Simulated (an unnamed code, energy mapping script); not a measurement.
**FeCl3 monolayer: J from the energies of magnetic orders**

How strongly do the moments of FeCl3 monolayer couple under PBE+U (3.82 eV)? The plan is to run several orders and fit a Heisenberg model.

Method: PBE with U = 3.82 eV on Fe d, ortho-atomic projectors; plane waves, U on orthogonalised atomic orbitals unless named otherwise, collinear spin, no spin–orbit coupling, in the unnamed code.

### 1. The structure

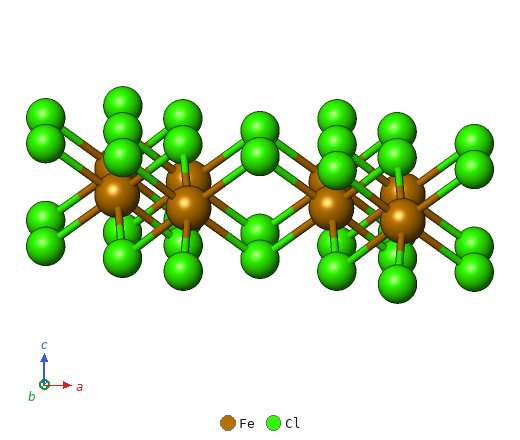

Start, viewed nearly edge on; iron orange, chlorine green. 2×2×1 cells are drawn. Some periodic images of atoms are drawn too.

The cell holds 8 atoms: 2 Fe and 6 Cl. Its edges and angles: a = 6.100 Å, b = 6.100 Å, c = 17.727 Å, α = 90.0°, β = 90.0°, γ = 120.0°. It derives from FeCl3. one layer cut from the bulk crystal, unrelaxed, 15 A of vacuum. Vacuum lies along c.

The cell comes from a database of computed structures, and need not be the one that the compound takes in experiment.

The U corrects the self-interaction that lets semilocal functionals spread d and f electrons too far. Its value here is typed, not computed.

### 2. Probe run

One run in the crystal's own cell, under LDA with U = 4.73 eV on Fe d, ortho-atomic projectors, shows which elements keep a moment. Transition or f elements with 0.3 μB or more enter the spin model; moments induced on other atoms do not.

input.yaml

```yaml
crystal:
  lattice:
    - [6.100388011, 0.0, 0.0]
    - [-3.050194006, 5.28309099, 0.0]
    - [0.0, 0.0, 17.726677]
  atoms:
    - { symbol: Fe, position: [0.666667, 0.333333, 0.499727], spin: 4.0 }
    - { symbol: Cl, position: [0.359889, 0.9998, 0.576909] }
    - { symbol: Cl, position: [0.0002, 0.360088, 0.576909] }
    - { symbol: Cl, position: [0.639912, 0.640111, 0.576909] }
    - { symbol: Cl, position: [0.999809333, 0.641586667, 0.423091] }
    - { symbol: Cl, position: [0.641778333, 0.000190667, 0.423091] }
    - { symbol: Cl, position: [0.358413333, 0.358221667, 0.423091] }
    - { symbol: Fe, position: [0.333333667, 0.666666333, 0.499892], spin: 4.0 }
magnetization:
  spin_polarized: true
kpoints:
  mp_grid: { grid: [5, 5, 1] }
hamiltonian:
  xc: lda
  hubbard:
    sites: [{ species: Fe, l: d, u_eff: 4.73 }]
    projectors: ortho-atomic
scf:
  occupations: { method: fermi_dirac, width: 0.05 }
output:
  eigenvalues: true
```

Run with:

```
dft run input.yaml --threads 4 --pin off --max-ram 8192MiB --backend cpu --events-out ev --progress --plain --runs-dir out
```

Numbers of over 12 decimals in the logs are rounded to 6 here.

What it wrote:

```text
Engine: dft, aarch64-unknown-linux-gnu
Pseudopotentials: kind: paw
Pseudopotential: Fe, paw, valence charge 16, recommended cutoff 420 eV (normal), Fe.paw
Pseudopotential: Cl, paw, valence charge 7, recommended cutoff 420 eV (normal), Cl.paw
Functional definition: SPW92
  exchange = slater_x
  correlation = pw_c
Crystal: 8 atoms, lattice volume = 571.311 Å³
Basis set: ecut = 420 eV, 11153 PW (Γ)
Bands: 50, of which v1, the nominal top of the filled ones, is band 37 counted from 1 (36 counted from 0)
Symmetry: 3 space group operations
Space group: P3 (ITA 143), of the structure as read, at distance tolerance 8.3e-5 Å
Magnetic group: BNS 143.1 (UNI 1231), of the structure as read, at distance tolerance 8.3e-5 Å
k-points: 5 of 25 (time reversal used)
Non-local potential: Fe, projectors of the file, l = 0: 3, l = 1: 2, l = 2: 3, l = 3: 1
Non-local potential: Cl, projectors of the file, l = 0: 2, l = 1: 2, l = 2: 2
PAW form: soft (Blöchl's): semilocal exchange-correlation on the pseudo side does not see the compensation charge
PAW frozen core: Fe, regenerated for the run's functional, and the local potential with it (the file was generated under x = pbe(κ = 0.804, μ = 0.219515), c = pbe(β = 0.066725))
PAW frozen core: Cl, regenerated for the run's functional, and the local potential with it (the file was generated under x = pbe(κ = 0.804, μ = 0.219515), c = pbe(β = 0.066725))
PAW one-centre angular grid: Fe, 590 points (default); XC on 64 Gauss nodes
PAW one-centre angular grid: Cl, 110 points (default); XC on 64 Gauss nodes
Initial density: superposition of atomic densities (neutral atoms: chi_scale 0, normalization atom)
Starting moments: Σ|m| = 8 μB on 2 of 8 sites
Initial wavefunctions: pseudopotential atomic-orbital guess
Functional: x = slater, c = lda
SCF iter   1: F=—  HF=-15106.110593 eV  |F-HF|=—  |Δ(HF+E_count)|=         —  Δρ=3.62e-2 (↑1.05e-2 ↓3.62e-2)  dr2=1.11e1  dr2_m=1.83e0  M=10.000 μB ∫|m|=10.013 μB  β_m=1.00  ethr=3.10e-3  ⟨swp⟩=8.6  Hψ=2303  notcnv=0  defer=2
preconditioner: auto → Resta (q_TF=auto, 1.941 Å⁻¹)  ε∞=2.1  [insulator: Δε(μ)=2.399 eV  Ē_g=11.129 eV  σ=0.050 eV  W_gap=1.00  n_scr=64 (ndim 8)  ℏωp=11.8 eV  f_vac=0.656  D(μ)=0.00/eV (n_scr^D=0)  ε∞_Penn≈2.1  vacuum switching on, ρ_ref=9.0e-3 e/Å³]
spin=Collinear: Resta preconditioning applied to the charge; magnetization (m = ρ↑ − ρ↓) channel mixes plain (no charge-response kernel on spin).
SCF iter   2: F=—  HF=-15103.779361 eV  |F-HF|=—  |Δ(HF+E_count)|=    2.33e0  Δρ=1.10e-2 (↑6.81e-3 ↓1.10e-2)  dr2=5.36e-1  dr2_m=2.35e-1  M=10.000 μB ∫|m|=10.013 μB  β_m=0.30  ethr=3.10e-3  ⟨swp⟩=3.4  Hψ=1101  notcnv=0  defer=54
[...]
SCF iter  19: F=—  HF=-15104.876485 eV  |F-HF|=—  |Δ(HF+E_count)|=   7.91e-8  Δρ=4.04e-6 (↑2.13e-6 ↓4.04e-6)  dr2=1.77e-7  dr2_m=1.44e-8  M=10.000 μB ∫|m|=10.015 μB  β_m=0.64  ethr=7.51e-10  ⟨swp⟩=1.9  Hψ=622  notcnv=0  defer=51
SCF iter  20: F=—  HF=-15104.876485 eV  |F-HF|=—  |Δ(HF+E_count)|=   2.89e-9  Δρ=3.18e-6 (↑1.29e-6 ↓3.18e-6)  dr2=1.15e-7  dr2_m=6.81e-9  M=10.000 μB ∫|m|=10.015 μB  β_m=0.48  ethr=1.35e-10  ⟨swp⟩=18.2  Hψ=2041  notcnv=0
iter 21 did not close the SCF: its close was put off for the exchange–correlation potential of the local minority spin (scf_convergence_deferred on its scf_iter line)
SCF iter  21: F=-15104.876485 eV  HF=-15104.876485 eV  |F-HF|=6.97e-10  |Δ(HF+E_count)|=   1.55e-8  Δρ=4.36e-7 (↑2.34e-7 ↓4.36e-7)  dr2=9.42e-10  dr2_m=3.20e-10  M=10.000 μB ∫|m|=10.015 μB  β_m=0.74  ethr=1.35e-10  ⟨swp⟩=2.0  Hψ=909  notcnv=0
SCF iter  22: F=-15104.876485 eV  HF=-15104.876485 eV  |F-HF|=3.06e-10  |Δ(HF+E_count)|=   6.88e-9  Δρ=1.78e-7 (↑8.77e-8 ↓1.78e-7)  dr2=4.88e-10  dr2_m=3.59e-11  M=10.000 μB ∫|m|=10.015 μB  ethr=1.27e-12  ⟨swp⟩=1.5  Hψ=1624  notcnv=0
SCF 1 converged in 22 iterations: F = -15104.876485 eV  dr2 = 4.88e-10
[...]
SCF converged after 22 iterations
Magnetization: 10.0000 μB (42.0000 up, 32.0000 down)
Absolute magnetization: 10.0150 μB (∫|ρ↑−ρ↓|, with the PAW one-centre terms)
Spin contamination: 0.0091 ħ² per cell (⟨S²⟩ above its minimum at these occupations)
Per-site moments (μB) at R_I (Å): [(3.932977, 0.983987), (0.225570, 0.984049), (0.225570, 0.984049), (0.225570, 0.984049), (0.224402, 0.983987), (0.224402, 0.983987), (0.224402, 0.983987), (3.933027, 0.984049)]
Free energy (F): -15104.876485 eV
Harris-Foulkes:  -15104.876485 eV  (|F-HF|=3.06e-10)
Internal energy: -15104.876485 eV  (E = F + TS)
E sigma→0 (E₀):  -15104.876485 eV
Entropy (-TS):   -0.000000 eV (-0.000 meV/atom)
Fermi energy:    -3.501279 eV
--- Per-component energies (eV) ---
  E_band       = -1618.805809
  E_kinetic    = 1631.775520
  E_local      = -35933.152524  (includes V_loc(G=0)·N_el)
  E_nonlocal   = 640.136188
  E_hartree    = 16831.846193
  E_xc         = -857.699465
  E_vxc        = -1016.106252  (∫ρ·V_xc dr)
  E_hubbard    = 3.385724  (on-site DFT+U / exact-exchange correction)
  E_vhub       = -21.788505  (the Hubbard potential's part of the band-sum identity)
  E_paw        = -6362.640502  (= ΣΔE_a)
  E_vpaw       = -583.363590  (= ΣTr[D̂ρ^β])
  E_aug_tail   = 0.002309  (compensation charges beyond the density's cutoff)
  E_ewald      = 8939.524049
  E_core_change = 1.946022  (= ΣΔE_core)
  E_smearing   = -0.000000  (= −TS)
  E_closure    = 0.000000  (closes the sum)
  Σ components = -15104.876485   (vs F -15104.876485, Δ=0.00e0)
--- Band table (eV; the first three rows and the last of 10) ---
  k-point 0 ↑: bands = [... 33 lower, -5.3780, -5.2119, -5.2119, -4.9207, -4.9207, -4.6526, -4.6526, -4.3339, ... 9 higher]
  k-point 1 ↑: bands = [... 33 lower, -5.3696, -5.2905, -5.1821, -5.1575, -4.9361, -4.6994, -4.6858, -4.5055, ... 9 higher]
  k-point 2 ↑: bands = [... 33 lower, -5.5914, -5.4282, -5.2520, -5.0983, -4.9039, -4.7175, -4.6569, -4.5536, ... 9 higher]
  k-point 4 ↓: bands = [... 33 lower, -2.5423, -2.4625, -2.4558, -2.3840, -2.2625, -2.1492, -2.0334, -2.0169, ... 9 higher]
Occupation matrices written to <dir>
```

Elapsed: 15 s, on 4 threads of Arm Neoverse V1, shared host; peak memory 0.99 GiB.

In the SCF lines HF is the Harris–Foulkes energy and dr2 the Hartree energy of the density residual, in eV; the loop may stop once dr2 is under the threshold and the program's other checks hold. Hψ counts applications of the Hamiltonian.

Spin moment in the sphere by atom:

```csv
atom,spin moment in the sphere (μB)
Fe1,3.93
Cl2,0.23
Cl3,0.23
Cl4,0.23
Cl5,0.22
Cl6,0.22
Cl7,0.22
Fe8,3.93
```

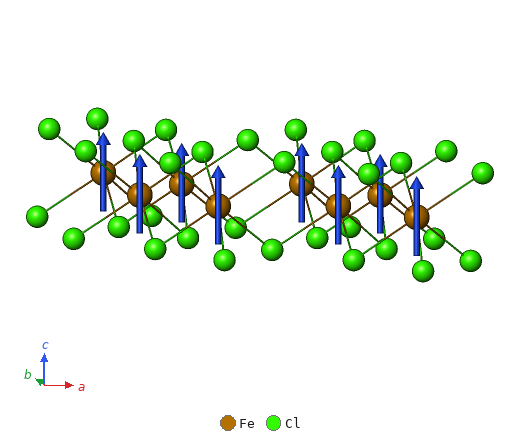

Spin moment in the sphere as arrows, the longest 3.93 μB. Up and down stand for the sign. Arrows give size and sign along the axis of quantisation, drawn up and down the page. 2×2×1 cells are drawn. Some periodic images of atoms are drawn too.

The run ends ferromagnetic; Fe carries the moments.

### 3. Seed run in the crystal's own cell

A corrected shell can settle in several orbital fillings. One parallel run, with an occupation width a fifth wider than the orders use, therefore is to supply the occupation matrices. All orders start from them.

input.yaml: that of step 2 with these lines changed.

```diff
@@ -17,10 +17,10 @@
 kpoints:
-  mp_grid: { grid: [5, 5, 1] }
+  mp_grid: { grid: [6, 6, 1] }
 hamiltonian:
-  xc: lda
+  xc: pbe
   hubbard:
-    sites: [{ species: Fe, l: d, u_eff: 4.73 }]
+    sites: [{ species: Fe, l: d, u_eff: 3.82 }]
     projectors: ortho-atomic
 scf:
-  occupations: { method: fermi_dirac, width: 0.05 }
+  occupations: { method: fermi_dirac, width: 0.084 }
 output:
```

What it wrote:

```text
[...]
Crystal: 8 atoms, lattice volume = 571.311 Å³
Basis set: ecut = 420 eV, 11153 PW (Γ)
Bands: 50, of which v1, the nominal top of the filled ones, is band 37 counted from 1 (36 counted from 0)
Symmetry: 3 space group operations
[...]
k-points: 8 of 36 (time reversal used)
[...]
Starting moments: Σ|m| = 8 μB on 2 of 8 sites
[...]
SCF iter   1: F=—  HF=-15441.714829 eV  |F-HF|=—  |Δ(HF+E_count)|=         —  Δρ=3.61e-2 (↑1.13e-2 ↓3.61e-2)  dr2=1.15e1  dr2_m=1.94e0  M=10.000 μB ∫|m|=10.013 μB  β_m=1.00  ethr=3.10e-3  ⟨swp⟩=7.7  Hψ=3574  notcnv=0  defer=19
[...]
SCF iter  19: F=-15440.684242 eV  HF=-15440.684242 eV  |F-HF|=2.98e-8  |Δ(HF+E_count)|=   2.23e-9  Δρ=1.88e-6 (↑1.08e-6 ↓1.88e-6)  dr2=3.58e-8  dr2_m=2.95e-9  M=10.000 μB ∫|m|=10.025 μB  ethr=1.35e-10  ⟨swp⟩=16.7  Hψ=2896  notcnv=0
SCF 1 converged in 19 iterations: F = -15440.684242 eV  dr2 = 3.58e-8
[...]
SCF converged after 19 iterations
Magnetization: 9.9999 μB (42.0000 up, 32.0000 down)
Absolute magnetization: 10.0253 μB (∫|ρ↑−ρ↓|, with the PAW one-centre terms)
[...]
Per-site moments (μB) at R_I (Å): [(3.952560, 0.983987), (0.225911, 0.984049), (0.225911, 0.984049), (0.225911, 0.984049), (0.224725, 0.983987), (0.224725, 0.983987), (0.224725, 0.983987), (3.952594, 0.984049)]
Free energy (F): -15440.684242 eV
[...]
Internal energy: -15440.684184 eV  (E = F + TS)
E sigma→0 (E₀):  -15440.684213 eV
Entropy (-TS):   -0.000057 eV (-0.007 meV/atom)
Fermi energy:    -3.289353 eV
[...]
--- Band table (eV; the first three rows and the last of 16) ---
  k-point 0 ↑: bands = [... 33 lower, -5.1809, -5.0118, -5.0118, -4.7264, -4.7264, -4.4464, -4.4464, -4.1256, ... 9 higher]
  k-point 1 ↑: bands = [... 33 lower, -5.1624, -5.0640, -4.9737, -4.9116, -4.7394, -4.4802, -4.4670, -4.2569, ... 9 higher]
  k-point 2 ↑: bands = [... 33 lower, -5.2869, -5.2313, -5.0734, -4.9390, -4.7150, -4.4896, -4.4552, -4.3544, ... 9 higher]
  k-point 7 ↓: bands = [... 33 lower, -2.2688, -2.2687, -2.2624, -2.1101, -2.1101, -1.8970, -1.7733, -1.7733, ... 9 higher]
Occupation matrices written to <dir>
```

The job ended after 18 s (4 threads; peak memory 1.1 GiB).

This step gave:

```yaml
final_state: ferromagnetic
electrons_in_the_corrected_shells: 6.026, 6.026 e
largest_moment: 3.953 μB
```

### 4. Order 1: parallel, cell A of 8 atoms

Each cell gets its own parallel run on the same mesh, so that most of the mesh error cancels in the differences.

input.yaml, the sections that differ from step 3:

```yaml
hamiltonian:
  xc: pbe
  hubbard:
    sites:
      - { species: Fe, l: d, u_eff: 3.82 }
      - { site: 0, l: d, u_eff: 3.82, starting_ns: [{ spin: up, occupation_matrix: fe1_major }, { spin: down, occupation_matrix: fe1_minor }] }
      - { site: 7, l: d, u_eff: 3.82, starting_ns: [{ spin: up, occupation_matrix: fe8_major }, { spin: down, occupation_matrix: fe8_minor }] }
    projectors: ortho-atomic
    occupation_matrices:
      fe1_major:
        matrix:
          - [0.998, 0.0, 0.0, 0.0, 0.0]
          - [0.0, 0.997, 0.0, 0.001, 0.0]
          - [0.0, 0.0, 0.997, 0.0, -0.001]
          - [0.0, 0.001, 0.0, 0.998, 0.0]
          - [0.0, 0.0, -0.001, 0.0, 0.998]
      fe1_minor:
        matrix:
          - [0.073, 0.0, 0.0, 0.0, 0.0]
          - [0.0, 0.297, 0.0, -0.147, -0.001]
          - [0.0, 0.0, 0.297, -0.001, 0.147]
          - [0.0, -0.147, -0.001, 0.186, 0.0]
          - [0.0, -0.001, 0.147, 0.0, 0.186]
      fe8_major:
        matrix:
          - [0.998, 0.0, 0.0, 0.0, 0.0]
          - [0.0, 0.997, 0.0, 0.001, 0.0]
          - [0.0, 0.0, 0.997, 0.0, -0.001]
          - [0.0, 0.001, 0.0, 0.998, 0.0]
          - [0.0, 0.0, -0.001, 0.0, 0.998]
      fe8_minor:
        matrix:
          - [0.073, 0.0, 0.0, 0.0, 0.0]
          - [0.0, 0.297, 0.0, -0.147, 0.001]
          - [0.0, 0.0, 0.297, 0.001, 0.147]
          - [0.0, -0.147, 0.001, 0.186, 0.0]
          - [0.0, 0.001, 0.147, 0.0, 0.186]
scf:
  occupations: { method: fermi_dirac, width: 0.07 }
output:
  eigenvalues: true
  write_density: true
  write_potential: true
  elf: true
  volumetric_format: npy
# crystal, magnetization, kpoints: as in step 3
```

What it wrote:

```text
[...]
Crystal: 8 atoms, lattice volume = 571.311 Å³
Basis set: ecut = 420 eV, 11153 PW (Γ)
Bands: 50, of which v1, the nominal top of the filled ones, is band 37 counted from 1 (36 counted from 0)
Symmetry: 3 space group operations
[...]
k-points: 8 of 36 (time reversal used)
[...]
Starting moments: Σ|m| = 8 μB on 2 of 8 sites
[...]
SCF iter   1: F=—  HF=-15441.683296 eV  |F-HF|=—  |Δ(HF+E_count)|=         —  Δρ=3.38e-2 (↑1.13e-2 ↓3.38e-2)  dr2=1.01e1  dr2_m=1.73e0  M=10.000 μB ∫|m|=10.013 μB  β_m=1.00  ethr=3.10e-3  ⟨swp⟩=7.6  Hψ=3564  notcnv=0  defer=14
[...]
SCF iter  16: F=-15440.684237 eV  HF=-15440.684237 eV  |F-HF|=2.80e-8  |Δ(HF+E_count)|=   1.69e-8  Δρ=1.67e-6 (↑6.13e-7 ↓1.67e-6)  dr2=2.91e-8  dr2_m=1.78e-9  M=10.000 μB ∫|m|=10.025 μB  ethr=1.35e-10  ⟨swp⟩=1.4  Hψ=2140  notcnv=0
SCF 1 converged in 16 iterations: F = -15440.684237 eV  dr2 = 2.91e-8
[...]
WARN: The output density's exchange-correlation potential varies sharply where the density is thin. Do not read a vacuum level from v_tot or v_xc, or from such a field of the output density. On a cell that repeats whose density bears no net charge and no dipole along the vacuum's axis use v_es (v_loc + v_h of the components); under efield.dipole_correction with no amplitude use v_es + v_field, which holds any externa [...]
SCF converged after 16 iterations
Magnetization: 10.0000 μB (42.0000 up, 32.0000 down)
Absolute magnetization: 10.0253 μB (∫|ρ↑−ρ↓|, with the PAW one-centre terms)
[...]
Per-site moments (μB) at R_I (Å): [(3.952549, 0.983987), (0.225921, 0.984049), (0.225921, 0.984049), (0.225921, 0.984049), (0.224737, 0.983987), (0.224737, 0.983987), (0.224737, 0.983987), (3.952566, 0.984049)]
Free energy (F): -15440.684237 eV
[...]
Internal energy: -15440.684232 eV  (E = F + TS)
E sigma→0 (E₀):  -15440.684235 eV
Entropy (-TS):   -0.000006 eV (-0.001 meV/atom)
Fermi energy:    -3.284734 eV
[...]
--- Specified on-site occupations, and those of the state reported ---
  electrons in the specified blocks: 12.0540 specified, 12.0514 found
  site 0 (l=d) ↓: largest change of an orbital's occupation 0.0005; electrons 1.0390 specified, 1.0376 found; spectral distance 0.0007
[...]
site 0 (l=d) ↑: largest change of an orbital's occupation 0.0003; electrons 4.9880 specified, 4.9880 found; spectral distance 0.0005
[...]
--- Band table (eV; the first three rows and the last of 16) ---
  k-point 0 ↑: bands = [... 33 lower, -5.1809, -5.0118, -5.0118, -4.7264, -4.7264, -4.4465, -4.4465, -4.1256, ... 9 higher]
  k-point 1 ↑: bands = [... 33 lower, -5.1624, -5.0640, -4.9737, -4.9116, -4.7394, -4.4802, -4.4670, -4.2569, ... 9 higher]
  k-point 2 ↑: bands = [... 33 lower, -5.2869, -5.2313, -5.0733, -4.9390, -4.7150, -4.4896, -4.4553, -4.3544, ... 9 higher]
  k-point 7 ↓: bands = [... 33 lower, -2.2689, -2.2688, -2.2625, -2.1102, -2.1102, -1.8971, -1.7735, -1.7734, ... 9 higher]
Occupation matrices written to <dir>
```

Wall time 21 s (4 threads); peak memory 1.3 GiB.

Spin moment in the sphere by atom:

```csv
atom,spin moment in the sphere (μB)
Fe1,3.95
Cl2,0.23
Cl3,0.23
Cl4,0.23
Cl5,0.22
Cl6,0.22
Cl7,0.22
Fe8,3.95
```

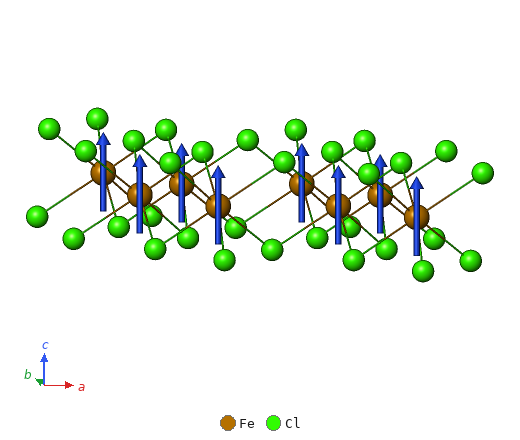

Spin moment in the sphere as arrows, the longest 3.95 μB. Up and down stand for the sign. Arrows give size and sign along the axis of quantisation, drawn up and down the page. 2×2×1 cells are drawn. Some periodic images of atoms are drawn too.

The run ends ferromagnetic.

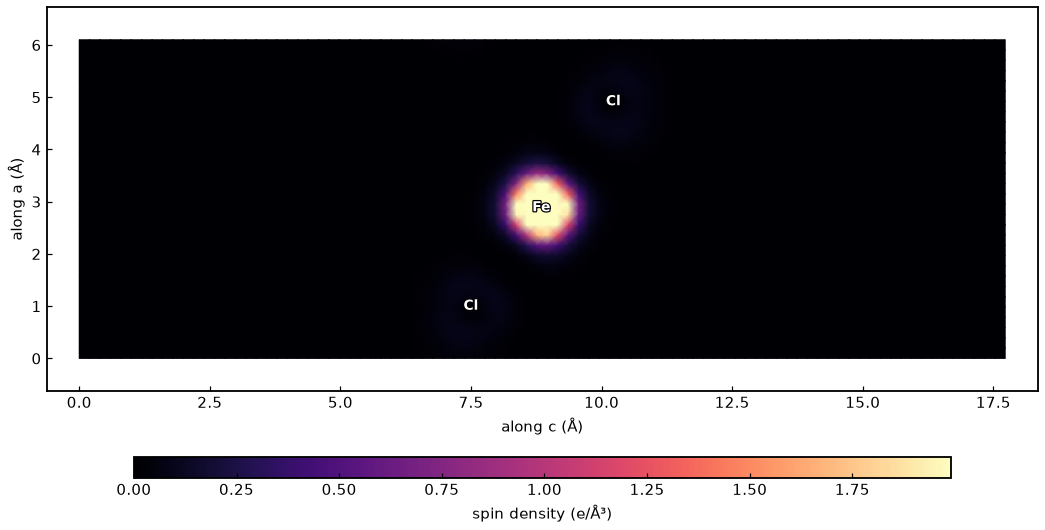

Spin density in the ca plane at fractional y = 0.333, with atoms of Fe and Cl within 0.2 Å of it. The map starts off the cell's origin, so that atoms lie inside it.

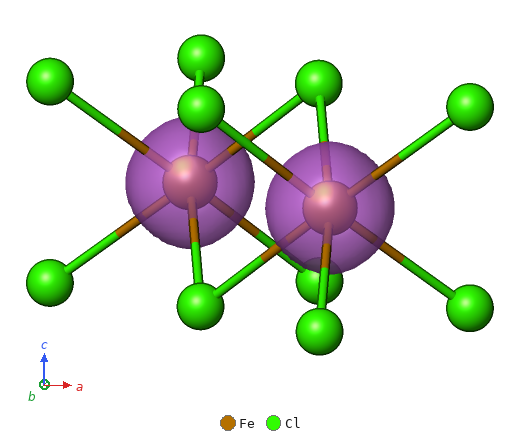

Surface of spin density = 0.32 e/Å³, which holds about 70 % of the integral of its size.

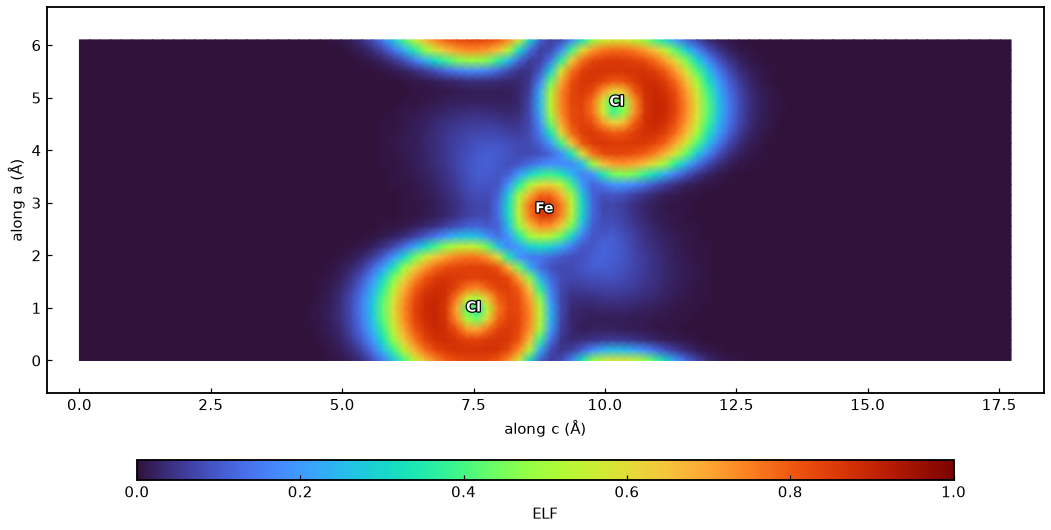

ELF in the ca plane at fractional y = 0.333, with atoms of Fe and Cl within 0.2 Å of it. It is the smooth field of the valence electrons, not physical close to the nuclei. The map starts off the cell's origin, so that atoms lie inside it.

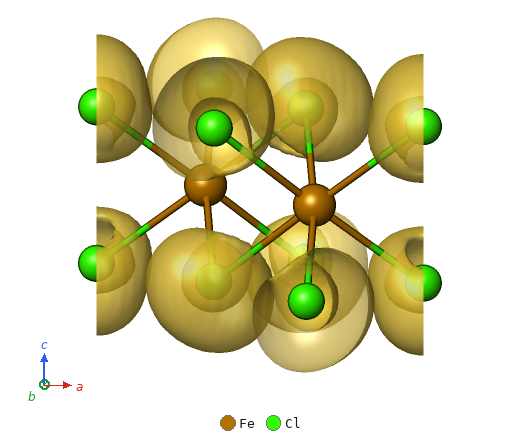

Surface of ELF = 0.83.

(Continued in part 2 of 3.)

[Logs and program files are shortened in this print: banners, set-up blocks, solver, clock and traceback lines can be left out without a mark of their own.]

[Logs are printed without paths, hosts, clocks, repeated set-up lines and the standing remarks that a program may print on its own settings, such as how far it seeks lower states.]

[Hosts, paths, dates, database ids (printed as entryN), source tags and the programs' standing remarks are cut or masked in the printed files.]

[Where a cell is said to come from a database of computed structures, the database is the Materials Project.]
